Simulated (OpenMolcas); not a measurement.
## Multiconfigurational calculation, with input and output: Ni²⁺

- system: Ni²⁺, among 2 point charges of −1.6 e at 2.13 Å, linear (D∞h), whose field is part of the energies.
- method: state-averaged CASSCF, active space 8 electrons in the shell 3d, basis ANO-RCC-VDZP, DKH2 scalar Hamiltonian, spin-orbit coupling by RASSI with atomic mean-field integrals (OpenMolcas)

**Input**
```
&GATEWAY
Coord
1

Ni 0.0 0.0 0.0
Basis=ANO-RCC-VDZP
Group=XYZ
NoMove
AngMom=0.0 0.0 0.0
AMFI
XField
1 Angstrom 0
0.000000 0.000000 2.130000 -1.600000
&SEWARD
&RASSCF
FileOrb=start.orb
Symmetry=1
Spin=3
nActEl=8 0 0
Inactive=3 6
Ras2=5 0
CIRoot=10 10 1
SDav=10
CIMx=300
Iter=120 100
PrWF=0.3
OrbListing=Nothing
MaxOrb=0
>>> COPY $Project.JobIph JOB001
&RASSCF
FileOrb=start.orb
Symmetry=1
Spin=1
nActEl=8 0 0
Inactive=3 6
Ras2=5 0
CIRoot=15 15 1
SDav=15
CIMx=300
Iter=120 100
PrWF=0.3
OrbListing=Nothing
MaxOrb=0
>>> COPY $Project.JobIph JOB002
&RASSI
NrOfJobIphs=2 10 15
1 2 3 4 5 6 7 8 9 10
1 2 3 4 5 6 7 8 9 10 11 12 13 14 15
IphNames
JOB001
JOB002
EJob
SpinOrbit
DIPRint=1.0
SOCoupling=1000.0
Subsets=2
Property=9
'ANGMOM' 1 'ANGMOM' 2 'ANGMOM' 3 'MLTPL  1' 1 'MLTPL  1' 2 'MLTPL  1' 3
'AMFI' 1 'AMFI' 2 'AMFI' 3
SOProperty=3
'ANGMOM' 1 'ANGMOM' 2 'ANGMOM' 3
```

The file start.orb holds starting orbitals from an earlier step. A driver script formed the levels outside the program, from RASSI's spin-orbit matrix and the active-space energies, averaged over the components of each term or state.

Hardware: 1 CPU thread, shared host.

Run as:
```bash
OMP_NUM_THREADS=1 MOLCAS_MEM=1689 MOLCAS_PROJECT=a pymolcas a.inp > a.log  # once for each step of the input, in one work folder
```

**Output (extracts)**
```
--- SEWARD ---
Basis set label: NI.ANO-RCC...5S4P2D1F.

      Electronic valence basis set:
      ------------------
      Associated Effective Charge  28.000000 au
      Associated Actual Charge     28.000000 au
      Nuclear Model: Point charge

      Shell  nPrim  nBasis  Cartesian Spherical Contaminant
         s      21       5        X
         p      15       4        X
         d      10       2                 X
         f       6       1                 X
                  Relativistic Douglas-Kroll-Hess integrals:
                    - DKH order of Hamiltonian: 2
                    - DKH order of Properties : 0
                  Atomic mean-field integrals
--- RASSCF ---
Wave function specifications:
      -----------------------------

      Number of closed shell electrons          18
      Number of electrons in active shells       8
      Max number of holes in RAS1 space          0
      Max nr of electrons in RAS3 space          0
      Number of inactive orbitals                9
      Number of active orbitals                  5
      Number of secondary orbitals              20
      Spin quantum number                      1.0
      State symmetry                             1
Orbital specifications:
      -----------------------

      Symmetry species                           1   2
                                                ag  au
      Frozen orbitals                            0   0
      Inactive orbitals                          3   6
      Active orbitals                            5   0
      RAS1 orbitals                              0   0
      RAS2 orbitals                              5   0
      RAS3 orbitals                              0   0
      Secondary orbitals                         7  13
      Deleted orbitals                           0   0
      Number of basis functions                 15  19
      Number of CSFs                            10
      Number of root(s) required                10
      Iter CI   SX   CI       RASSCF       Energy    max ROT     max BLB   max BLB  Level Ln srch  Step   QN
          iter iter root      energy       change     param      element    value   shift minimum  type update
 Nr of preliminary CI iterations:   1
      Total energies have been shifted. Add                -1000.00 au
        1   1    6    0  -519.66501422    0.00E+00  -9.57E-02    6  13 1  3.61E-01*  0.00   0.00    SX    NO
        2   1    7    0  -519.69439250   -2.94E-02*  7.33E-02    5  11 2  2.89E-01*  0.04   0.00    SX    NO
        3   1    6    0  -519.70141998   -7.03E-03* -6.82E-02    6  12 2 -2.52E-01*  0.00   0.00    SX    NO
        4   1    7    0  -519.70893882   -7.52E-03* -6.51E-02    5  11 2  2.36E-01*  0.02   0.00    SX    NO
        5   1    6    0  -519.70989920   -9.60E-04* -2.80E-02    6  12 2 -2.30E-01*  0.00   0.51    LS   YES
        6   1    6    0  -519.75177689   -4.19E-02*  4.85E-03    7  14 1  2.86E-02*  0.00   1.15    QN   YES
        7   1    5    0  -519.75251174   -7.35E-04* -1.56E-03    6  13 1 -2.58E-03*  0.00   0.93    QN   YES
        8   1    4    0  -519.75251999   -8.25E-06* -6.57E-04    6   9 1  4.96E-04*  0.00   1.15    QN   YES
        9   1    4    0  -519.75252057   -5.79E-07*  1.87E-04    5  12 1  1.29E-04*  0.00   1.28    QN   YES
       10   1    3    0  -519.75252061   -4.57E-08*  3.59E-06    4  11 1  1.87E-05   0.00   1.04    QN   YES
       11   1    3    0  -519.75252061   -2.78E-10   8.99E-07    6  13 1 -1.45E-06   0.00   1.09    QN   YES
      Convergence after 11 iterations
       12   1    3    0  -519.75252061   -4.09E-12   8.99E-07    6  13 1 -4.51E-07   0.00   1.09    QN   YES
      Natural orbitals and occupation numbers for root  1
      sym 1:   1.911958   1.088042   2.000000   1.088042   1.911958
      Natural orbitals and occupation numbers for root  2
      sym 1:   2.000000   1.198381   1.198381   1.801619   1.801619
      Natural orbitals and occupation numbers for root  3
      sym 1:   2.000000   1.801619   1.198381   1.198381   1.801619
::    RASSCF root number  1 Total energy:  -1519.78779247
::    RASSCF root number  2 Total energy:  -1519.78759673
::    RASSCF root number  3 Total energy:  -1519.78759673
::    RASSCF root number  4 Total energy:  -1519.78050523
::    RASSCF root number  5 Total energy:  -1519.78050523
::    RASSCF root number  6 Total energy:  -1519.76948979
::    RASSCF root number  7 Total energy:  -1519.76948979
::    RASSCF root number  8 Total energy:  -1519.69927846
::    RASSCF root number  9 Total energy:  -1519.69927846
::    RASSCF root number 10 Total energy:  -1519.66367322
--- RASSCF ---
Wave function specifications:
      -----------------------------

      Number of closed shell electrons          18
      Number of electrons in active shells       8
      Max number of holes in RAS1 space          0
      Max nr of electrons in RAS3 space          0
      Number of inactive orbitals                9
      Number of active orbitals                  5
      Number of secondary orbitals              20
      Spin quantum number                      0.0
      State symmetry                             1
Orbital specifications:
      -----------------------

      Symmetry species                           1   2
                                                ag  au
      Frozen orbitals                            0   0
      Inactive orbitals                          3   6
      Active orbitals                            5   0
      RAS1 orbitals                              0   0
      RAS2 orbitals                              5   0
      RAS3 orbitals                              0   0
      Secondary orbitals                         7  13
      Deleted orbitals                           0   0
      Number of basis functions                 15  19
      Number of CSFs                            15
      Number of root(s) required                15
      Iter CI   SX   CI       RASSCF       Energy    max ROT     max BLB   max BLB  Level Ln srch  Step   QN
          iter iter root      energy       change     param      element    value   shift minimum  type update
 Nr of preliminary CI iterations:   1
      Total energies have been shifted. Add                -1000.00 au
        1   1    5    0  -519.66794456    0.00E+00   3.70E-03    5  12 1 -1.20E-02*  0.00   0.00    SX    NO
        2   1    6    0  -519.66798847   -4.39E-05* -2.88E-03    6  12 2 -1.21E-02*  0.00   0.00    SX    NO
        3   1    6    0  -519.66798259    5.88E-06* -3.15E-03    4  11 2  1.07E-02*  0.00   0.00    SX    NO
        4   1    6    0  -519.66797381    8.78E-06*  3.26E-03    6  12 2 -1.15E-02*  0.00   0.00    SX    NO
        5   1    6    0  -519.66796497    8.85E-06*  2.35E-03    6  12 2  1.19E-02*  0.00   0.49    SX   YES
        6   1    5    0  -519.66806229   -9.73E-05* -6.85E-04    6  12 2 -4.94E-03*  0.00   0.71    QN   YES
        7   1    4    0  -519.66808242   -2.01E-05*  4.36E-06    5  12 1  2.69E-05   0.00   1.01    QN   YES
        8   1    3    0  -519.66808242   -6.79E-10  -2.38E-06    6   9 1  2.22E-06   0.00   1.03    QN   YES
      Convergence after  8 iterations
        9   1    3    0  -519.66808242   -9.78E-12  -2.38E-06    6   9 1  9.28E-07   0.00   1.03    QN   YES
      Natural orbitals and occupation numbers for root  1
      sym 1:   2.000000   1.422341   1.577659   1.422341   1.577659
      Natural orbitals and occupation numbers for root  2
      sym 1:   1.577659   1.422341   1.577659   1.422341   2.000000
      Natural orbitals and occupation numbers for root  3
      sym 1:   1.783053   1.999683   0.434529   1.999683   1.783053
::    RASSCF root number  1 Total energy:  -1519.71517369
::    RASSCF root number  2 Total energy:  -1519.71517369
::    RASSCF root number  3 Total energy:  -1519.71268245
::    RASSCF root number  4 Total energy:  -1519.70851923
::    RASSCF root number  5 Total energy:  -1519.70851923
::    RASSCF root number  6 Total energy:  -1519.68071559
::    RASSCF root number  7 Total energy:  -1519.67975345
::    RASSCF root number  8 Total energy:  -1519.67975345
::    RASSCF root number  9 Total energy:  -1519.67373160
::    RASSCF root number 10 Total energy:  -1519.67373160
::    RASSCF root number 11 Total energy:  -1519.65631312
::    RASSCF root number 12 Total energy:  -1519.65631312
::    RASSCF root number 13 Total energy:  -1519.63250719
::    RASSCF root number 14 Total energy:  -1519.63250719
::    RASSCF root number 15 Total energy:  -1519.49584175
--- RASSI ---
SPIN-FREE ENERGIES:
  (Shifted by EMIN (a.u.) =      -1519.7877924720)

 SF State       Relative EMIN(au)   Rel lowest level(eV)    D:o, cm**(-1)      L_eff

     1             0.0000000000        0.0000000000              0.0000         3.0
     2             0.0001957402        0.0053263628             42.9600         2.9
     3             0.0001957402        0.0053263628             42.9600         2.9
     4             0.0072872375        0.1982958335           1599.3638         3.0
     5             0.0072872375        0.1982958335           1599.3638         3.0
     6             0.0183026822        0.4980413554           4016.9744         3.0
     7             0.0183026822        0.4980413554           4016.9744         3.0
    11             0.0726187774        1.9760576006          15937.9794         2.1
    12             0.0726187774        1.9760576006          15937.9794         2.1
    13             0.0751100199        2.0438477614          16484.7439         2.7
    14             0.0792732409        2.1571347776          17398.4653         2.6
    15             0.0792732409        2.1571347776          17398.4653         2.6
     8             0.0885140096        2.4085889033          19426.5796         1.1
     9             0.0885140096        2.4085889033          19426.5796         1.1
    16             0.1070768826        2.9137104094          23500.6593         3.5
    17             0.1080390266        2.9398916823          23711.8255         3.6
    18             0.1080390266        2.9398916823          23711.8255         3.6
    19             0.1140608745        3.1037545111          25033.4684         4.0
    20             0.1140608745        3.1037545111          25033.4684         4.0
    10             0.1241192496        3.3774568418          27241.0266         1.1
    21             0.1314793530        3.5777354588          28856.3825         4.0
    22             0.1314793530        3.5777354588          28856.3825         4.0
    23             0.1552852868        4.2255279176          34081.1811         4.0
    24             0.1552852868        4.2255279176          34081.1811         4.0
    25             0.2919507246        7.9443839326          64075.7777         0.1
     Dipole printing threshold changed to   1.00000000E+00
Eigenvalues of complex Hamiltonian:
   -----------------------------------
  (Shifted by EMIN (a.u.) =      -1519.7877924720)

 SO State       Relative EMIN(au)   Rel lowest level(eV)    D:o, cm**(-1)     J-value

     1            -0.0046661288        0.0000000000              0.0000         3.9
     2            -0.0042095302        0.0124246794            100.2118         3.8
     3            -0.0042095302        0.0124246794            100.2118         3.8
     4            -0.0026891617        0.0537960130            433.8941         3.3
     5            -0.0026891617        0.0537960130            433.8941         3.3
     6             0.0017432790        0.1744088711           1406.7024         2.9
     7             0.0030722608        0.2105723068           1698.3802         2.6
     8             0.0030722608        0.2105723068           1698.3802         2.6
     9             0.0036236205        0.2255755698           1819.3897         2.7
    10             0.0036236205        0.2255755698           1819.3897         2.7
    11             0.0059643612        0.2892703679           2333.1229         1.9
    12             0.0079580921        0.3435225511           2770.6962         2.4
    13             0.0079580921        0.3435225512           2770.6962         2.4
    14             0.0112938570        0.4342933369           3502.8120         2.1
    15             0.0112938570        0.4342933369           3502.8120         2.1
    16             0.0135730197        0.4963125133           4003.0304         1.6
    17             0.0135730197        0.4963125133           4003.0304         1.6
    18             0.0188139419        0.6389252727           5153.2799         1.5
    19             0.0188139419        0.6389252727           5153.2799         1.5
    20             0.0230378118        0.7538626273           6080.3121         1.3
    21             0.0230378118        0.7538626273           6080.3121         1.3
    22             0.0719932478        2.0860079044          16824.7884         1.1
    23             0.0719932478        2.0860079044          16824.7884         1.1
    24             0.0749704215        2.1670209270          17478.2025         2.7
    25             0.0784118006        2.2606656237          18233.4979         2.3
    26             0.0784118006        2.2606656237          18233.4979         2.3
    27             0.0880791599        2.5237278726          20355.2380         1.1
    28             0.0880791599        2.5237278726          20355.2380         1.1
    29             0.0892415947        2.5553593353          20610.3630         1.7
    30             0.0892415947        2.5553593353          20610.3630         1.7
    31             0.0898605499        2.5722019637          20746.2080         1.4
    32             0.0900415810        2.5771280715          20785.9397         1.1
    33             0.1071378522        3.0423413093          24538.1375         3.4
    34             0.1082445222        3.0724553350          24781.0235         3.5
    35             0.1082445222        3.0724553350          24781.0235         3.5
    36             0.1141862030        3.2341367059          26085.0717         3.5
    37             0.1141862030        3.2341367059          26085.0717         3.5
    38             0.1244491096        3.5134046202          28337.5193         1.3
    39             0.1244491096        3.5134046202          28337.5193         1.3
    40             0.1245106482        3.5150791728          28351.0255         1.6
    41             0.1315566000        3.7068092882          29897.4332         2.8
Weights of the five most important spin-orbit-free states for each spin-orbit state.

 SO State  Total energy (au)           Spin-free states, spin, and weights
 -------------------------------------------------------------------------------------------------------
    1        -0.004666       1 1.0  0.5732    2 1.0  0.2127    3 1.0  0.2127   13 0.0  0.0009   16 0.0  0.0004
    2        -0.004210       3 1.0  0.4734    1 1.0  0.4468    2 1.0  0.0480    4 1.0  0.0154    5 1.0  0.0154
    3        -0.004210       2 1.0  0.4734    1 1.0  0.4468    3 1.0  0.0480    4 1.0  0.0154    5 1.0  0.0154
    4        -0.002689       3 1.0  0.4419    2 1.0  0.4419    4 1.0  0.0570    5 1.0  0.0567    7 1.0  0.0008
    5        -0.002689       3 1.0  0.4419    2 1.0  0.4419    5 1.0  0.0570    4 1.0  0.0567    6 1.0  0.0008
    6         0.001743       3 1.0  0.5000    2 1.0  0.5000    9 1.0  0.0000    8 1.0  0.0000    1 1.0  0.0000
    7         0.003072       1 1.0  0.5434    3 1.0  0.3756    4 1.0  0.0389    5 1.0  0.0389    2 1.0  0.0026
    8         0.003072       1 1.0  0.5434    2 1.0  0.3756    5 1.0  0.0389    4 1.0  0.0389    3 1.0  0.0026
    9         0.003624       5 1.0  0.4823    4 1.0  0.4823    7 1.0  0.0174    6 1.0  0.0174   22 0.0  0.0003
   10         0.003624       4 1.0  0.4823    5 1.0  0.4823    6 1.0  0.0174    7 1.0  0.0174   21 0.0  0.0003
   11         0.005964       1 1.0  0.4254    3 1.0  0.2851    2 1.0  0.2851   13 0.0  0.0036   16 0.0  0.0007
   12         0.007958       5 1.0  0.8580    2 1.0  0.0573    3 1.0  0.0573    6 1.0  0.0130    7 1.0  0.0130
```

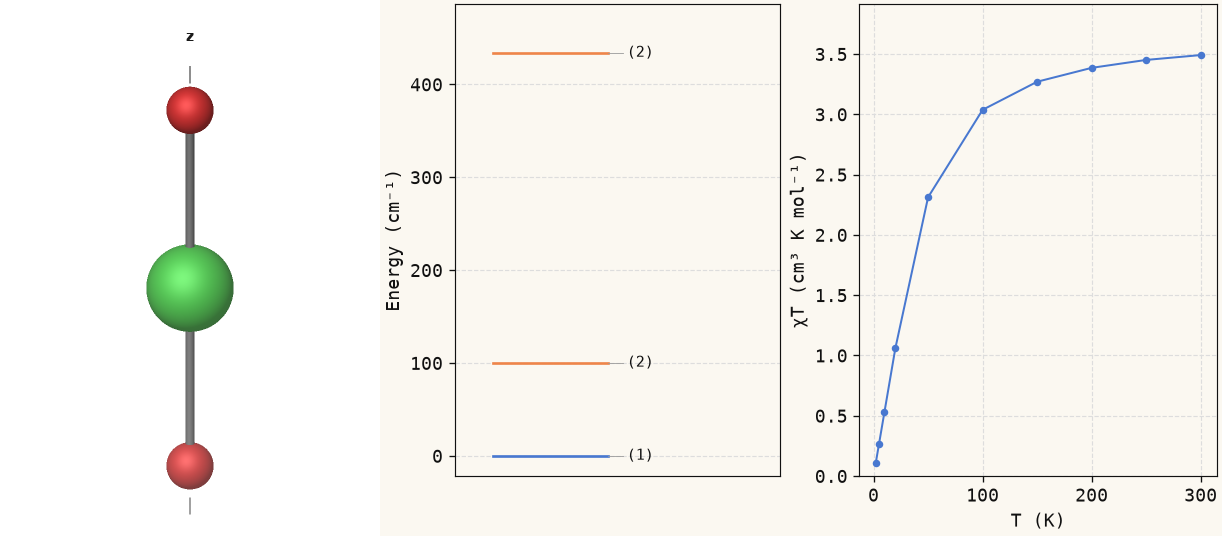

Ni²⁺ (3d⁸) among 2 point charges of −1.6 e at 2.13 Å, arranged as: linear (D∞h), with its levels and susceptibility. Labels give the representation in O, Td, D4 or D3 as the site allows (double group for half-integer spin) where it could be assigned and, in brackets, the degeneracy; spin-free states, where drawn, share the zero of the spin-orbit levels. Powder susceptibility by Van Vleck's formula. The ground level is non-degenerate, 100 % from states of spin multiplicity 3. The next level lies at 100 cm⁻¹. χT is 0.106 cm³ K mol⁻¹ at 2 K and 3.49 at 300 K, an effective moment of 5.28 μB.

**Results in brief**

```
                                 quantity                value
                                  outcome            converged
      energy of the lowest spin-free term  −1519.78779 hartree
    energy of the lowest spin-orbit level  −1519.79246 hartree
largest spread among components of a term             0.0 cm⁻¹
                                wall time                 10 s
```

**Remarks**

Without dynamic correlation the splittings between terms come out too large, often by 20 to 50 %. Caveats: point charges lack covalency, field too small at true ligand charges.
